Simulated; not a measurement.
**Run report: HfN, single-point calculation (part 1 of 2)**

System: HfN (Fm-3m, 54 atoms in the cell).
Method: DFT PBE, scalar-relativistic, plane waves, PAW, no spin polarisation.

The structure derives from an entry of the Crystallography Open Database.

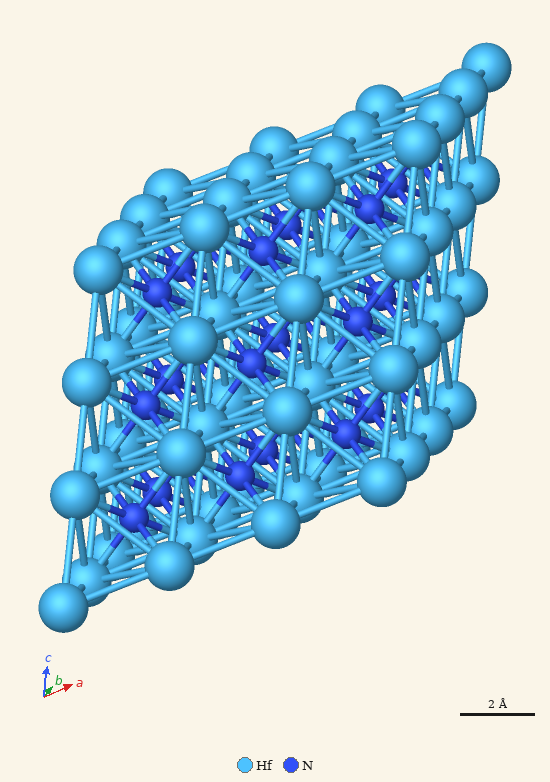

The structure as given in the input (ball-and-stick view of the cell of the calculation, seen slightly off an axis). An atom can appear more than once, as a periodic image. Near neighbours in the periodic cell (some may lie outside the picture): Hf has 12 Hf at 3.19 Å and 6 N at 2.26 Å; N has 6 Hf at 2.26 Å.

**The input**
```yaml
crystal:
  lattice:
    - [0.0, 6.768, 6.768]
    - [6.768, 0.0, 6.768]
    - [6.768, 6.768, 0.0]
  atoms:
    - { symbol: Hf, position: [0.0, 0.0, 0.0] }
    - { symbol: Hf, position: [0.0, 0.0, 0.333333] }
    - { symbol: Hf, position: [0.0, 0.0, 0.666667] }
    - { symbol: Hf, position: [0.0, 0.333333, 0.0] }
    - { symbol: Hf, position: [0.0, 0.333333, 0.333333] }
    - { symbol: Hf, position: [0.0, 0.333333, 0.666667] }
    - { symbol: Hf, position: [0.0, 0.666667, 0.0] }
    - { symbol: Hf, position: [0.0, 0.666667, 0.333333] }
    - { symbol: Hf, position: [0.0, 0.666667, 0.666667] }
    - { symbol: Hf, position: [0.333333, 0.0, 0.0] }
    - { symbol: Hf, position: [0.333333, 0.0, 0.333333] }
    - { symbol: Hf, position: [0.333333, 0.0, 0.666667] }
    - { symbol: Hf, position: [0.333333, 0.333333, 0.0] }
    - { symbol: Hf, position: [0.333333, 0.333333, 0.333333] }
    - { symbol: Hf, position: [0.333333, 0.333333, 0.666667] }
    - { symbol: Hf, position: [0.333333, 0.666667, 0.0] }
    - { symbol: Hf, position: [0.333333, 0.666667, 0.333333] }
    - { symbol: Hf, position: [0.333333, 0.666667, 0.666667] }
    - { symbol: Hf, position: [0.666667, 0.0, 0.0] }
    - { symbol: Hf, position: [0.666667, 0.0, 0.333333] }
    - { symbol: Hf, position: [0.666667, 0.0, 0.666667] }
    - { symbol: Hf, position: [0.666667, 0.333333, 0.0] }
    - { symbol: Hf, position: [0.666667, 0.333333, 0.333333] }
    - { symbol: Hf, position: [0.666667, 0.333333, 0.666667] }
    - { symbol: Hf, position: [0.666667, 0.666667, 0.0] }
    - { symbol: Hf, position: [0.666667, 0.666667, 0.333333] }
    - { symbol: Hf, position: [0.666667, 0.666667, 0.666667] }
    - { symbol: "N", position: [0.166667, 0.166667, 0.166667] }
    - { symbol: "N", position: [0.166667, 0.166667, 0.5] }
    - { symbol: "N", position: [0.166667, 0.166667, 0.833333] }
    - { symbol: "N", position: [0.166667, 0.5, 0.166667] }
    - { symbol: "N", position: [0.166667, 0.5, 0.5] }
    - { symbol: "N", position: [0.166667, 0.5, 0.833333] }
    - { symbol: "N", position: [0.166667, 0.833333, 0.166667] }
    - { symbol: "N", position: [0.166667, 0.833333, 0.5] }
    - { symbol: "N", position: [0.166667, 0.833333, 0.833333] }
    - { symbol: "N", position: [0.5, 0.166667, 0.166667] }
    - { symbol: "N", position: [0.5, 0.166667, 0.5] }
    - { symbol: "N", position: [0.5, 0.166667, 0.833333] }
    - { symbol: "N", position: [0.5, 0.5, 0.166667] }
    - { symbol: "N", position: [0.5, 0.5, 0.5] }
    - { symbol: "N", position: [0.5, 0.5, 0.833333] }
    - { symbol: "N", position: [0.5, 0.833333, 0.166667] }
    - { symbol: "N", position: [0.5, 0.833333, 0.5] }
    - { symbol: "N", position: [0.5, 0.833333, 0.833333] }
    - { symbol: "N", position: [0.833333, 0.166667, 0.166667] }
    - { symbol: "N", position: [0.833333, 0.166667, 0.5] }
    - { symbol: "N", position: [0.833333, 0.166667, 0.833333] }
    - { symbol: "N", position: [0.833333, 0.5, 0.166667] }
    - { symbol: "N", position: [0.833333, 0.5, 0.5] }
    - { symbol: "N", position: [0.833333, 0.5, 0.833333] }
    - { symbol: "N", position: [0.833333, 0.833333, 0.166667] }
    - { symbol: "N", position: [0.833333, 0.833333, 0.5] }
    - { symbol: "N", position: [0.833333, 0.833333, 0.833333] }
basis:
  ecutwfc: 420
  fft_grid_basis: typed
kpoints:
  mp_grid: { grid: [2, 2, 2] }
hamiltonian:
  xc: pbe
  pseudopotentials: { kind: paw }
scf:
  occupations: { method: gaussian, width: 0.05 }
output:
  forces: true
  stress: false
  eigenvalues: true
  bader: false
  write_density: true
  volumetric_format: npy
```

Launched with:
```bash
dft run input.yaml --threads 8 --pin off --max-ram 16384MiB --backend cpu --events-out ev --progress --plain --runs-dir out
```

**Log**
```
Warning: the atoms were moved onto the symmetric positions of the space group found under crystal.symmetry.tolerance 1.0e-5 (fractional; no operation is sought that the atoms, as they stand in a round, miss by more than twice it, and no atom is moved by as much as it), and the run uses the moved positions. Before a round's move an operation carried an atom to 1.56e-5 Å from where it should land, the largest such distance. Atom 13 (counting from 0) moved farthest, by 7.82e-6 Å; the longest move in fractions of the cell, of whichever atom, is 0.05 of the tolerance, in 1 round. To run the atoms as typed, lower crystal.symmetry.tolerance until the operations that they miss are no longer found, or set crystal.symmetry.detect: false (a key that needs symmetry detection or time reversal refuses this as the deck is read). The positions used, in the order of the run's atom list: position: [0.0, 0.0, 0.0]; position: [0.0, 0.0, 0.3333333333333333]; position: [0.0, 0.0, 0.6666666666666666]; position: [0.0, 0.3333333333333333, 0.0]; position: [0.0, 0.3333333333333333, 0.3333333333333333]; position: [0.0, 0.3333333333333333, 0.6666666666666666]; position: [0.0, 0.6666666666666666, 0.0]; position: [0.0, 0.6666666666666666, 0.3333333333333333]; position: [0.0, 0.6666666666666666, 0.6666666666666666]; position: [0.3333333333333333, 0.0, 0.0]; position: [0.3333333333333333, 0.0, 0.3333333333333333]; position: [0.3333333333333333, 0.0, 0.6666666666666666]; position: [0.3333333333333333, 0.3333333333333333, 0.0]; position: [0.3333333333333333, 0.3333333333333333, 0.3333333333333333]; position: [0.3333333333333333, 0.3333333333333333, 0.6666666666666666]; position: [0.3333333333333333, 0.6666666666666666, 0.0]; position: [0.3333333333333333, 0.6666666666666666, 0.3333333333333333]; position: [0.3333333333333333, 0.6666666666666666, 0.6666666666666666]; position: [0.6666666666666666, 0.0, 0.0]; position: [0.6666666666666666, 0.0, 0.3333333333333333]; position: [0.6666666666666666, 0.0, 0.6666666666666666]; position: [0.6666666666666666, 0.3333333333333333, 0.0]; position: [0.6666666666666666, 0.3333333333333333, 0.3333333333333333]; position: [0.6666666666666666, 0.3333333333333333, 0.6666666666666666]; position: [0.6666666666666666, 0.6666666666666666, 0.0]; position: [0.6666666666666666, 0.6666666666666666, 0.3333333333333333]; position: [0.6666666666666666, 0.6666666666666666, 0.6666666666666666]; position: [0.16666666666666666, 0.16666666666666666, 0.16666666666666666]; position: [0.16666666666666666, 0.16666666666666666, 0.5]; position: [0.16666666666666666, 0.16666666666666666, 0.8333333333333333]; position: [0.16666666666666666, 0.5, 0.16666666666666666]; position: [0.16666666666666666, 0.5, 0.5]; position: [0.16666666666666666, 0.5, 0.8333333333333333]; position: [0.16666666666666666, 0.8333333333333333, 0.16666666666666666]; position: [0.16666666666666666, 0.8333333333333333, 0.5]; position: [0.16666666666666666, 0.8333333333333333, 0.8333333333333333]; position: [0.5, 0.16666666666666666, 0.16666666666666666]; position: [0.5, 0.16666666666666666, 0.5]; position: [0.5, 0.16666666666666666, 0.8333333333333333]; position: [0.5, 0.5, 0.16666666666666666]; position: [0.5, 0.5, 0.5]; position: [0.5, 0.5, 0.8333333333333333]; position: [0.5, 0.8333333333333333, 0.16666666666666666]; position: [0.5, 0.8333333333333333, 0.5]; position: [0.5, 0.8333333333333333, 0.8333333333333333]; position: [0.8333333333333333, 0.16666666666666666, 0.16666666666666666]; position: [0.8333333333333333, 0.16666666666666666, 0.5]; position: [0.8333333333333333, 0.16666666666666666, 0.8333333333333333]; position: [0.8333333333333333, 0.5, 0.16666666666666666]; position: [0.8333333333333333, 0.5, 0.5]; position: [0.8333333333333333, 0.5, 0.8333333333333333]; position: [0.8333333333333333, 0.8333333333333333, 0.16666666666666666]; position: [0.8333333333333333, 0.8333333333333333, 0.5]; position: [0.8333333333333333, 0.8333333333333333, 0.8333333333333333];
Engine: dft, x86_64-unknown-linux-gnu
Pseudopotentials: kind: paw
Pseudopotential: Hf, paw, valence charge 26, recommended cutoff 420 eV (normal), Hf.paw
Pseudopotential: N, paw, valence charge 5, recommended cutoff 420 eV (normal), N.paw
Functional definition: PBE
  parameter kappa = 0.804
  parameter beta = 0.06672455060314922
  exchange = pbe_x(kappa = kappa, mu = beta*pi^2/3)
  correlation = pbe_c(beta = beta)
Crystal: 54 atoms, lattice volume = 620.028 Å³
Basis set: ecut = 420 eV, 12039 PW (Γ), exchange–correlation on 128×128×128 points (8 copies of the dense FFT grid, shifted against one another)
Bands: 503, of which v1, the nominal top of the filled ones, is band 419 counted from 1 (418 counted from 0)
Symmetry: 1296 space group operations
Space group: Fm-3m (ITA 225), of the structure as read, at distance tolerance 8.5e-5 Å
k-points: 3 of 8
Non-local potential: Hf, projectors of the file, l = 0: 3, l = 1: 2, l = 2: 2, l = 3: 3
Non-local potential: N, projectors of the file, l = 0: 2, l = 1: 2, l = 2: 1
PAW form: soft (Blöchl's): semilocal exchange-correlation on the pseudo side does not see the compensation charge
PAW one-centre angular grid: Hf, 590 points (default); XC on 64 Gauss nodes
PAW one-centre angular grid: N, 110 points (default); XC on 64 Gauss nodes
Initial density: superposition of atomic densities (neutral atoms: chi_scale 0, normalization atom), corrected by the library's trained network
Initial wavefunctions: pseudopotential atomic-orbital guess
Functional: x = pbe(κ = 0.804, μ = 0.2195149727645171), c = pbe(β = 0.06672455060314922)
SCF iter   1: F=—  HF=-434935.397271 eV  |F-HF|=—  |Δ(HF+E_count)|=         —  Δρ=6.64e-3  dr2=3.34e-1  ethr=1.77e-3  ⟨swp⟩=4.7  Hψ=4343  notcnv=0  defer=35
preconditioner: auto → Resta (q_TF=auto, 2.868 Å⁻¹)  ε∞=6.4  [insulator: Δε(μ)=0.360 eV  Ē_g=18.039 eV  σ=0.050 eV  W_gap=0.75  n_scr=258 (ndim 8)  ℏωp=41.7 eV  f_vac=0.000  D(μ)=17.98/eV (n_scr^D=136)  ε∞_Penn≈6.4]
SCF iter   2: F=—  HF=-434935.313061 eV  |F-HF|=—  |Δ(HF+E_count)|=   8.42e-2  Δρ=1.57e-3  dr2=7.75e-3  ethr=3.99e-5  ⟨swp⟩=2.0  Hψ=2688  notcnv=0  defer=192
SCF iter   3: F=—  HF=-434935.310208 eV  |F-HF|=—  |Δ(HF+E_count)|=   2.85e-3  Δρ=8.96e-4  dr2=2.88e-3  ethr=9.26e-7  ⟨swp⟩=2.3  Hψ=1854  notcnv=0  defer=148
automatic band count: iteration 3 solves 486 bands in place of 503: the levels show a gap, and the empty bands left out lie too high to hold charge; the band table lists the bands solved (type scf.n_extra_bands for more)
SCF iter   4: F=—  HF=-434935.309829 eV  |F-HF|=—  |Δ(HF+E_count)|=   3.79e-4  Δρ=3.69e-4  dr2=3.57e-4  ethr=3.44e-7  ⟨swp⟩=2.7  Hψ=2565  notcnv=0  defer=148
SCF iter   5: F=—  HF=-434935.309123 eV  |F-HF|=—  |Δ(HF+E_count)|=   7.06e-4  Δρ=7.02e-5  dr2=1.29e-5  ethr=4.26e-8  ⟨swp⟩=3.3  Hψ=2672  notcnv=0  defer=148
SCF iter   6: F=—  HF=-434935.310140 eV  |F-HF|=—  |Δ(HF+E_count)|=   1.02e-3  Δρ=1.37e-5  dr2=5.14e-7  ethr=1.54e-9  ⟨swp⟩=3.3  Hψ=3401  notcnv=0  defer=148
SCF iter   7: F=-434935.310140 eV  HF=-434935.310140 eV  |F-HF|=1.29e-8  |Δ(HF+E_count)|=   1.23e-7  Δρ=2.56e-6  dr2=1.74e-8  ethr=1.19e-11  ⟨swp⟩=12.7  Hψ=8467  notcnv=0
SCF 1 converged in 7 iterations: F = -434935.310140 eV  dr2 = 1.74e-8
  greatest PAW one-centre occupation: 0.998 electrons in one spin orbital (limit 2), on the Hf atom at site 26 (counted from 0), in its partial waves of l = 0
```

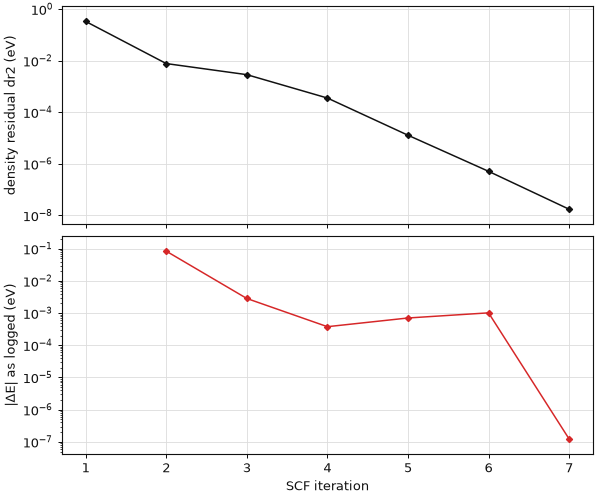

Convergence of the self-consistent field: density residual dr2 and size of the energy change against the SCF iteration. The residual falls at every step.

```
SCF converged after 7 iterations
Free energy (F): -434935.310140 eV
Harris-Foulkes:  -434935.310140 eV  (|F-HF|=1.29e-8)
Internal energy: -434935.287670 eV  (E = F + TS)
E sigma→0 (E₀):  -434935.298905 eV
Entropy (-TS):   -0.022470 eV (-0.416 meV/atom)
Fermi energy:    24.130934 eV
--- Per-component energies (eV) ---
  E_band       = 4999.771829
  E_kinetic    = 15053.835453
  E_local      = -127111.611200  (includes V_loc(G=0)·N_el)
  E_nonlocal   = -32355.154127
  E_hartree    = 60410.488585
  E_xc         = -9772.333155
  E_vxc        = -9321.459646  (∫ρ·V_xc dr)
  E_paw        = -190481.870227  (= ΣΔE_a)
  E_vpaw       = 37913.137891  (= ΣTr[D̂ρ^β])
  E_aug_tail   = 0.002581  (compensation charges beyond the density's cutoff)
  E_ewald      = -150678.645579
  E_smearing   = -0.022470  (= −TS)
  E_closure    = 0.000000  (closes the sum)
  Σ components = -434935.310140   (vs F -434935.310140, Δ=0.00e0)
```

Run time: the run behind this (54 atoms in its input) took 4.2 s (wall time) on 8 threads of AMD EPYC 9R45 (Zen 5), with a peak memory of 4.1 GiB. The host was shared with other jobs. The program was a development build.
